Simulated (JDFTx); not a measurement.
# Run report: Se, band-structure run

Se (P3₁21, 3 atoms in the cell), computed with Kohn-Sham DFT of a periodic cell, r2SCAN, SG15-PBE-1.2, no spin polarisation (JDFTx 1.7.0 (patched build)).

The structure derives from an entry of the Crystallography Open Database.

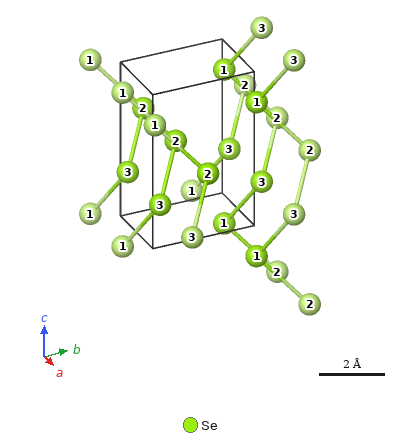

*The structure as given in the input (ball-and-stick view of the cell of the calculation, repeated 2 × 1 × 1, seen slightly off an axis; neighbours outside the cell are drawn fainter; atoms are numbered from 1 in the order of the input).*

Input
```
lattice \
    4.3662000000    -2.1831000000     0.0000000000 \
    0.0000000000     3.7812401180     0.0000000000 \
    0.0000000000     0.0000000000     4.9536000000
latt-scale 1.889726124626 1.889726124626 1.889726124626
coords-type Lattice
ion Se     0.7746000000     0.7746000000     0.0000000000 1
ion Se     0.0000000000     0.2254000000     0.6666666667 1
ion Se     0.2254000000     0.0000000000     0.3333333333 1

ion-species pseudo/Se.upf
elec-cutoff 40 320
elec-ex-corr mgga-x-r2scan mgga-c-r2scan
elec-smearing Fermi 0.0018374661
elec-n-bands 15
electronic-minimize nIterations 30 energyDiffThreshold 1e-06
davidson-band-ratio 1.3
forces-output-coords Cartesian
include path.kpoints
symmetries none
fix-electron-density run.$VAR

dump-name bands.$VAR
dump End Ecomponents EigStats BandEigs Kpoints Forces
```

File path.kpoints
```
kpoint +0.0000000000 +0.0000000000 +0.0000000000 0.020000000000
kpoint +0.1000000000 +0.0000000000 +0.0000000000 0.020000000000
kpoint +0.2000000000 +0.0000000000 +0.0000000000 0.020000000000
kpoint +0.3000000000 +0.0000000000 +0.0000000000 0.020000000000
kpoint +0.4000000000 +0.0000000000 +0.0000000000 0.020000000000
kpoint +0.5000000000 +0.0000000000 +0.0000000000 0.020000000000
kpoint +0.4444444444 +0.1111111111 +0.0000000000 0.020000000000
kpoint +0.3888888889 +0.2222222222 +0.0000000000 0.020000000000
kpoint +0.3333333333 +0.3333333333 +0.0000000000 0.020000000000
kpoint +0.2857142857 +0.2857142857 +0.0000000000 0.020000000000
kpoint +0.2380952381 +0.2380952381 +0.0000000000 0.020000000000
kpoint +0.1904761905 +0.1904761905 +0.0000000000 0.020000000000
kpoint +0.1428571429 +0.1428571429 +0.0000000000 0.020000000000
kpoint +0.0952380952 +0.0952380952 +0.0000000000 0.020000000000
kpoint +0.0476190476 +0.0476190476 +0.0000000000 0.020000000000
kpoint +0.0000000000 +0.0000000000 +0.0000000000 0.020000000000
kpoint +0.0000000000 +0.0000000000 +0.1250000000 0.020000000000
kpoint +0.0000000000 +0.0000000000 +0.2500000000 0.020000000000
kpoint +0.0000000000 +0.0000000000 +0.3750000000 0.020000000000
kpoint +0.0000000000 +0.0000000000 +0.5000000000 0.020000000000
kpoint +0.0833333333 +0.0000000000 +0.5000000000 0.020000000000
kpoint +0.1666666667 +0.0000000000 +0.5000000000 0.020000000000
kpoint +0.2500000000 +0.0000000000 +0.5000000000 0.020000000000
kpoint +0.3333333333 +0.0000000000 +0.5000000000 0.020000000000
kpoint +0.4166666667 +0.0000000000 +0.5000000000 0.020000000000
kpoint +0.5000000000 +0.0000000000 +0.5000000000 0.020000000000
kpoint +0.4444444444 +0.1111111111 +0.5000000000 0.020000000000
kpoint +0.3888888889 +0.2222222222 +0.5000000000 0.020000000000
kpoint +0.3333333333 +0.3333333333 +0.5000000000 0.020000000000
kpoint +0.2916666667 +0.2916666667 +0.5000000000 0.020000000000
kpoint +0.2500000000 +0.2500000000 +0.5000000000 0.020000000000
kpoint +0.2083333333 +0.2083333333 +0.5000000000 0.020000000000
kpoint +0.1666666667 +0.1666666667 +0.5000000000 0.020000000000
kpoint +0.1250000000 +0.1250000000 +0.5000000000 0.020000000000
kpoint +0.0833333333 +0.0833333333 +0.5000000000 0.020000000000
kpoint +0.0416666667 +0.0416666667 +0.5000000000 0.020000000000
kpoint +0.0000000000 +0.0000000000 +0.5000000000 0.020000000000
kpoint +0.5000000000 +0.0000000000 +0.5000000000 0.020000000000
kpoint +0.5000000000 +0.0000000000 +0.4166666667 0.020000000000
kpoint +0.5000000000 +0.0000000000 +0.3333333333 0.020000000000
kpoint +0.5000000000 +0.0000000000 +0.2500000000 0.020000000000
kpoint +0.5000000000 +0.0000000000 +0.1666666667 0.020000000000
kpoint +0.5000000000 +0.0000000000 +0.0833333333 0.020000000000
kpoint +0.5000000000 +0.0000000000 +0.0000000000 0.020000000000
kpoint +0.3333333333 +0.3333333333 +0.0000000000 0.020000000000
kpoint +0.3333333333 +0.3333333333 +0.1000000000 0.020000000000
kpoint +0.3333333333 +0.3333333333 +0.2000000000 0.020000000000
kpoint +0.3333333333 +0.3333333333 +0.3000000000 0.020000000000
kpoint +0.3333333333 +0.3333333333 +0.4000000000 0.020000000000
kpoint +0.3333333333 +0.3333333333 +0.5000000000 0.020000000000
```

Launched with:
```bash
jdftx -c 1 -i bands.in -o bands.out
```

Log
```
*************** JDFTx 1.7.0 (patched build) ***************

Input parsed successfully to the following command list (including defaults):

basis kpoint-dependent
coords-type Lattice
core-overlap-check vector
coulomb-interaction Periodic
davidson-band-ratio 1.3
dump End Forces BandEigs EigStats Ecomponents Kpoints
dump-name bands.$VAR
elec-cutoff 40 320
elec-eigen-algo Davidson
elec-ex-corr mgga-x-r2scan mgga-c-r2scan
elec-n-bands 15 1
elec-smearing Fermi 0.00183747
electronic-minimize  \
	dirUpdateScheme      FletcherReeves \
	linminMethod         DirUpdateRecommended \
	nIterations          30 \
	history              15 \
	knormThreshold       0 \
	maxThreshold         no \
	energyDiffThreshold  1e-06 \
	nEnergyDiff          2 \
	convergeAll          no \
	alphaTstart          1 \
	alphaTmin            1e-10 \
	updateTestStepSize   yes \
	alphaTreduceFactor   0.1 \
	alphaTincreaseFactor 3 \
	nAlphaAdjustMax      3 \
	wolfeEnergy          0.0001 \
	wolfeGradient        0.9 \
	abortOnFailedStep    no \
	fdTest               no
exchange-regularization WignerSeitzTruncated
fix-electron-density run.$VAR
fluid None
fluid-ex-corr lda-TF lda-PZ
fluid-gummel-loop 10 1.000000e-05
fluid-minimize  \
	dirUpdateScheme      PolakRibiere \
	linminMethod         DirUpdateRecommended \
	nIterations          100 \
	history              15 \
	knormThreshold       0 \
	maxThreshold         no \
	energyDiffThreshold  0 \
	nEnergyDiff          2 \
	convergeAll          no \
	alphaTstart          1 \
	alphaTmin            1e-10 \
	updateTestStepSize   yes \
	alphaTreduceFactor   0.1 \
	alphaTincreaseFactor 3 \
	nAlphaAdjustMax      3 \
	wolfeEnergy          0.0001 \
	wolfeGradient        0.9 \
	abortOnFailedStep    no \
	fdTest               no
fluid-solvent H2O 55.338 ScalarEOS \
	epsBulk 78.4 \
	pMol 0.92466 \
	epsInf 1.77 \
	Pvap 1.06736e-10 \
	sigmaBulk 4.62e-05 \
	Rvdw 2.61727 \
	Res 1.42 \
	tauNuc 343133 \
	poleEl 15 7 1
forces-output-coords Cartesian
ion Se   0.774600000000000   0.774600000000000   0.000000000000000 1
ion Se   0.000000000000000   0.225400000000000   0.666666666700000 1
ion Se   0.225400000000000   0.000000000000000   0.333333333300000 1
ion-species pseudo/Se.upf
ion-width 0
ionic-minimize  \
	dirUpdateScheme      L-BFGS \
	linminMethod         DirUpdateRecommended \
	nIterations          0 \
	history              15 \
	knormThreshold       0.0001 \
	maxThreshold         no \
	energyDiffThreshold  1e-06 \
	nEnergyDiff          2 \
	convergeAll          no \
	alphaTstart          1 \
	alphaTmin            1e-10 \
	updateTestStepSize   yes \
	alphaTreduceFactor   0.1 \
	alphaTincreaseFactor 3 \
	nAlphaAdjustMax      3 \
	wolfeEnergy          0.0001 \
	wolfeGradient        0.9 \
	abortOnFailedStep    no \
	fdTest               no
kpoint   0.000000000000   0.000000000000   0.000000000000  0.02000000000000
kpoint   0.100000000000   0.000000000000   0.000000000000  0.02000000000000
kpoint   0.200000000000   0.000000000000   0.000000000000  0.02000000000000
kpoint   0.300000000000   0.000000000000   0.000000000000  0.02000000000000
kpoint   0.400000000000   0.000000000000   0.000000000000  0.02000000000000
kpoint   0.500000000000   0.000000000000   0.000000000000  0.02000000000000
kpoint   0.444444444400   0.111111111100   0.000000000000  0.02000000000000
kpoint   0.388888888900   0.222222222200   0.000000000000  0.02000000000000
kpoint   0.333333333300   0.333333333300   0.000000000000  0.02000000000000
kpoint   0.285714285700   0.285714285700   0.000000000000  0.02000000000000
kpoint   0.238095238100   0.238095238100   0.000000000000  0.02000000000000
kpoint   0.190476190500   0.190476190500   0.000000000000  0.02000000000000
kpoint   0.142857142900   0.142857142900   0.000000000000  0.02000000000000
kpoint   0.095238095200   0.095238095200   0.000000000000  0.02000000000000
kpoint   0.047619047600   0.047619047600   0.000000000000  0.02000000000000
kpoint   0.000000000000   0.000000000000   0.000000000000  0.02000000000000
kpoint   0.000000000000   0.000000000000   0.125000000000  0.02000000000000
kpoint   0.000000000000   0.000000000000   0.250000000000  0.02000000000000
kpoint   0.000000000000   0.000000000000   0.375000000000  0.02000000000000
kpoint   0.000000000000   0.000000000000   0.500000000000  0.02000000000000
kpoint   0.083333333300   0.000000000000   0.500000000000  0.02000000000000
kpoint   0.166666666700   0.000000000000   0.500000000000  0.02000000000000
kpoint   0.250000000000   0.000000000000   0.500000000000  0.02000000000000
kpoint   0.333333333300   0.000000000000   0.500000000000  0.02000000000000
kpoint   0.416666666700   0.000000000000   0.500000000000  0.02000000000000
kpoint   0.500000000000   0.000000000000   0.500000000000  0.02000000000000
kpoint   0.444444444400   0.111111111100   0.500000000000  0.02000000000000
kpoint   0.388888888900   0.222222222200   0.500000000000  0.02000000000000
kpoint   0.333333333300   0.333333333300   0.500000000000  0.02000000000000
kpoint   0.291666666700   0.291666666700   0.500000000000  0.02000000000000
kpoint   0.250000000000   0.250000000000   0.500000000000  0.02000000000000
kpoint   0.208333333300   0.208333333300   0.500000000000  0.02000000000000
kpoint   0.166666666700   0.166666666700   0.500000000000  0.02000000000000
kpoint   0.125000000000   0.125000000000   0.500000000000  0.02000000000000
kpoint   0.083333333300   0.083333333300   0.500000000000  0.02000000000000
kpoint   0.041666666700   0.041666666700   0.500000000000  0.02000000000000
kpoint   0.000000000000   0.000000000000   0.500000000000  0.02000000000000
kpoint   0.500000000000   0.000000000000   0.500000000000  0.02000000000000
kpoint   0.500000000000   0.000000000000   0.416666666700  0.02000000000000
kpoint   0.500000000000   0.000000000000   0.333333333300  0.02000000000000
kpoint   0.500000000000   0.000000000000   0.250000000000  0.02000000000000
kpoint   0.500000000000   0.000000000000   0.166666666700  0.02000000000000
kpoint   0.500000000000   0.000000000000   0.083333333300  0.02000000000000
kpoint   0.500000000000   0.000000000000   0.000000000000  0.02000000000000
kpoint   0.333333333300   0.333333333300   0.000000000000  0.02000000000000
kpoint   0.333333333300   0.333333333300   0.100000000000  0.02000000000000
kpoint   0.333333333300   0.333333333300   0.200000000000  0.02000000000000
kpoint   0.333333333300   0.333333333300   0.300000000000  0.02000000000000
kpoint   0.333333333300   0.333333333300   0.400000000000  0.02000000000000
kpoint   0.333333333300   0.333333333300   0.500000000000  0.02000000000000
kpoint-folding 1 1 1
latt-move-scale 1 1 1
latt-scale 1.88973 1.88973 1.88973
lattice  \
	   4.366199999999999   -2.183100000000000    0.000000000000000  \
	   0.000000000000000    3.781240117999999    0.000000000000000  \
	   0.000000000000000    0.000000000000000    4.953599999999999
lattice-minimize  \
	dirUpdateScheme      L-BFGS \
	linminMethod         DirUpdateRecommended \
	nIterations          0 \
	history              15 \
	knormThreshold       0 \
	maxThreshold         no \
	energyDiffThreshold  1e-06 \
	nEnergyDiff          2 \
	convergeAll          no \
	alphaTstart          1 \
	alphaTmin            1e-10 \
	updateTestStepSize   yes \
	alphaTreduceFactor   0.1 \
	alphaTincreaseFactor 3 \
	nAlphaAdjustMax      3 \
	wolfeEnergy          0.0001 \
	wolfeGradient        0.9 \
	abortOnFailedStep    no \
	fdTest               no
lcao-params -1 1e-06 0.00183747
pcm-variant GLSSA13
perturb-minimize  \
	nIterations            0 \
	algorithm              MINRES \
	residualTol            0.0001 \
	residualDiffThreshold  0.0001 \
	CGBypass               no \
	recomputeResidual      no
spintype no-spin
subspace-rotation-factor 1 yes
symmetries none
symmetry-threshold 0.0001

Applied RMS atom displacement 0 bohrs to make symmetries exact.

---------- Initializing the Grid ----------
R =
[      8.25092     -4.12546            0  ]
[            0      7.14551            0  ]
[            0            0      9.36095  ]
unit cell volume = 551.894
G =
[   0.761513    0.43966         -0  ]
[          0    0.87932          0  ]
[          0         -0   0.671213  ]
Minimum fftbox size, Smin = [  68  68  76  ]
Chosen fftbox size, S = [  70  70  80  ]

---------- Initializing tighter grid for wavefunction operations ----------
R =
[      8.25092     -4.12546            0  ]
[            0      7.14551            0  ]
[            0            0      9.36095  ]
unit cell volume = 551.894
G =
[   0.761513    0.43966         -0  ]
[          0    0.87932          0  ]
[          0         -0   0.671213  ]
Minimum fftbox size, Smin = [  48  48  56  ]
Chosen fftbox size, S = [  48  48  56  ]

---------- Exchange Correlation functional ----------
Initialized LibXC exchange functional 'Re-regularized SCAN exchange by Furness et al'
Initialized LibXC correlation functional 'Re-regularized SCAN correlation by Furness et al'

---------- Setting up pseudopotentials ----------
Width of ionic core gaussian charges (only for fluid interactions / plotting) set to 0

Reading pseudopotential file 'pseudo/Se.upf':
  'Se' pseudopotential, 'PBE' functional
  Generated using ONCVPSP code by D. R. Hamann
  6 valence electrons, 0 orbitals, 6 projectors, 602 radial grid points, with lMax = 2
  Core radius for overlap checks: 2.56 bohrs.

Initialized 1 species with 3 total atoms.

Folded 50 k-points by 1x1x1 to 50 k-points.

---------- Setting up k-points, bands, fillings ----------
No reducable k-points.
Computing the number of bands and number of electrons
Calculating initial fillings.
nElectrons:  18.000000   nBands: 15   nStates: 50

----- Setting up reduced wavefunction bases (one per k-point) -----
average nbasis = 6672.220 , ideal nbasis = 6668.673

---------- Setting up ewald sum ----------
Optimum gaussian width for ewald sums = 2.724844 bohr.
Real space sum over 1089 unit cells with max indices [  5  5  4  ]
Reciprocal space sum over 2535 terms with max indices [  6  6  7  ]

---------- Allocating electronic variables ----------
Reading n from file 'run.n' ... done
Reading tau from file 'run.tau' ... done
Initializing wave functions:  (No orbitals for LCAO)  bandwidth-limited random numbers

----------- Band structure minimization -------------
Minimization will be done independently for each quantum number.

---- Minimization of quantum number:     0  [ +0.0000000 +0.0000000 +0.0000000 ]  0.040000000 ----
BandDavidson: Iter:   0  Eband: +0.204434972962547
BandDavidson: Iter:   1  Eband: +0.087300239307397  dEband: -1.171347e-01
BandDavidson: Iter:   2  Eband: +0.062813519292782  dEband: -2.448672e-02
BandDavidson: Iter:   3  Eband: +0.058026738563113  dEband: -4.786781e-03
[... 686 lines of inner loops ...]
BandDavidson: Iter:   8  Eband: +0.062069980209108  dEband: -2.763032e-06
BandDavidson: Iter:   9  Eband: +0.062069046647397  dEband: -9.335617e-07
BandDavidson: Converged (dEband<1.000000e-06)
	FillingsUpdate:  mu: +0.192515002  nElectrons: 18.000000

Dumping 'bands.eigStats' ...
	eMin: -0.440631 at state 15 ( [ +0.000000 +0.000000 +0.000000 ] spin 0 )
	HOMO: +0.170293 at state 25 ( [ +0.500000 +0.000000 +0.500000 ] spin 0 )
	mu  : +0.192515
	LUMO: +0.214026 at state 28 ( [ +0.333333 +0.333333 +0.500000 ] spin 0 )
	eMax: +0.547972 at state 42 ( [ +0.500000 +0.000000 +0.083333 ] spin 0 )
	HOMO-LUMO gap: +0.043733
	Optical gap  : +0.052923 at state 28 ( [ +0.333333 +0.333333 +0.500000 ] spin 0 )
Done!
```

Summary

| quantity | value |
| --- | --- |
| outcome | converged |
| space group (tolerance 0.01 Å) | P3₁21 (152) |
| electrons treated | 18 |
| gap on the band path | 1.19 eV |
| hardware | 1 thread of Arm Neoverse V2, 24 GiB of memory available, shared host |
| wall time | 2.7 min |
| peak memory | 0.17 GiB |

Notes

Points of doubt noted for this run: coarse mesh; metagga forces on grid. The k-point mesh is coarse for a cell of this size, so the results may not be converged.
